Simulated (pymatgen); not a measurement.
# X-ray and neutron powder patterns of Ni₃Bi₂S₂

Ni₃Bi₂S₂ in the orthorhombic space group Pmm2; a = 4.128 Å, b = 5.401 Å and c = 5.883 Å (computed by DFT). Both patterns were computed from this one structure by kinematic theory, for X-rays of 0.4959 Å and neutrons of 2.0775 Å (nuclear scattering alone). The axis Q = 4π sin θ/λ doesn’t depend on the wavelength, so lines of the same planes stand at the same place.

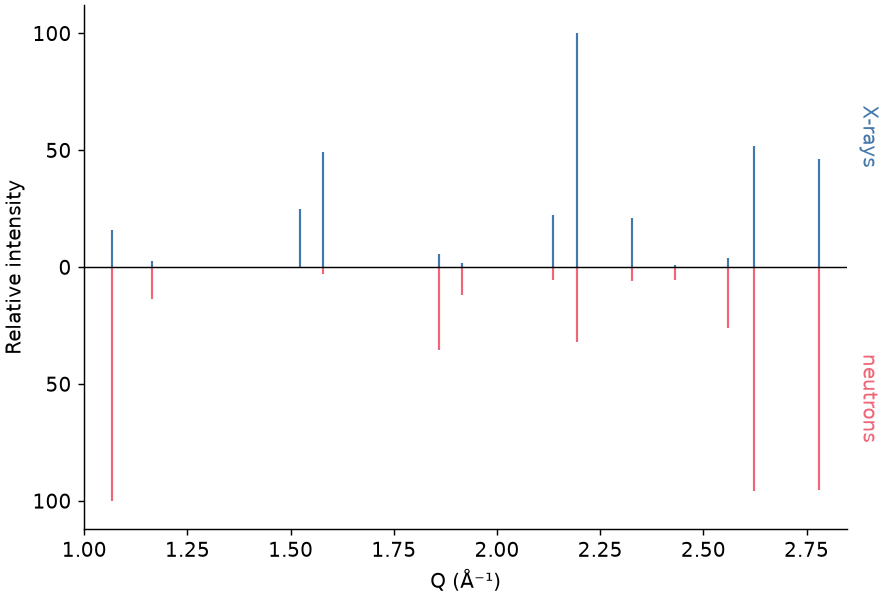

In the range that both cover, (111) (d = 2.865 Å) is the strongest line with X-rays and (001) (d = 5.883 Å) with neutrons. (001) goes from 16 % with X-rays to 100 % with neutrons. (111) goes from 100 % with X-rays to 32 % with neutrons. X-rays scatter from electrons, so Bi with 83 of them outweighs S with 16, and the atoms' scattering falls off towards high Q. Neutrons scatter from nuclei, without such a fall-off, and with scattering lengths that have nothing to do with the number of electrons: 8.5 fm for Bi, 10.3 fm for Ni and 2.8 fm for S. Both patterns are scaled to their strongest line in the range shown; lines under about 0.5 % are missing. Whether Ni₃Bi₂S₂ takes this structure at room conditions isn't tested here.

Measured cost of the runs behind these results (pymatgen, Ni3Bi2S2), all on 1 thread of Arm Neoverse V2, shared host:

| run | wall time |
| --- | --- |
| X-ray powder pattern | 1.3 s |
| neutron powder pattern | 1.3 s |
